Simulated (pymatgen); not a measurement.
# NClO seen with X-rays and with neutrons

NClO (space group P2₁/c, No. 14); a = 6.339 Å, b = 6.101 Å, c = 7.648 Å and β = 122.5° (computed by DFT). The two patterns below are simulations from the same structure, for Co Kα₁ radiation (1.7890 Å) and neutrons of 1.494 Å (without magnetic scattering). The axis d doesn’t depend on the wavelength, so lines of the same planes stand at the same place.

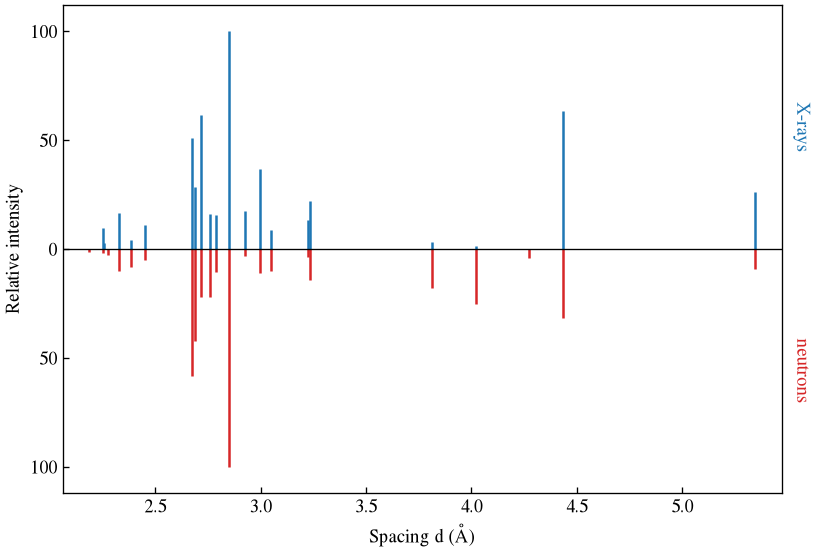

(012), at d = 2.851 Å, is the strongest line with both in the range shown. (121̄) goes from 62 % with X-rays to 22 % with neutrons. X-rays scatter from electrons, so Cl with 17 of them outweighs N with 7, and the atoms' scattering falls off towards small d. Neutrons scatter from nuclei, without such a fall-off, and with scattering lengths that have nothing to do with the number of electrons: 9.6 fm for Cl, 5.8 fm for O and 9.4 fm for N. The X-ray pattern was computed with B factors of 0.7 to 0.9 Å², the neutron pattern with the atoms at rest. Both patterns are scaled to their strongest line in the range shown; lines under about 0.5 % are missing. Whether NClO takes this structure at room conditions isn't tested here.

Run times and hardware (pymatgen, NClO), all on 1 thread of Arm Neoverse V2, shared host:

| run | wall time |
| --- | --- |
| X-ray powder pattern | 1.3 s |
| neutron powder pattern | 1.3 s |
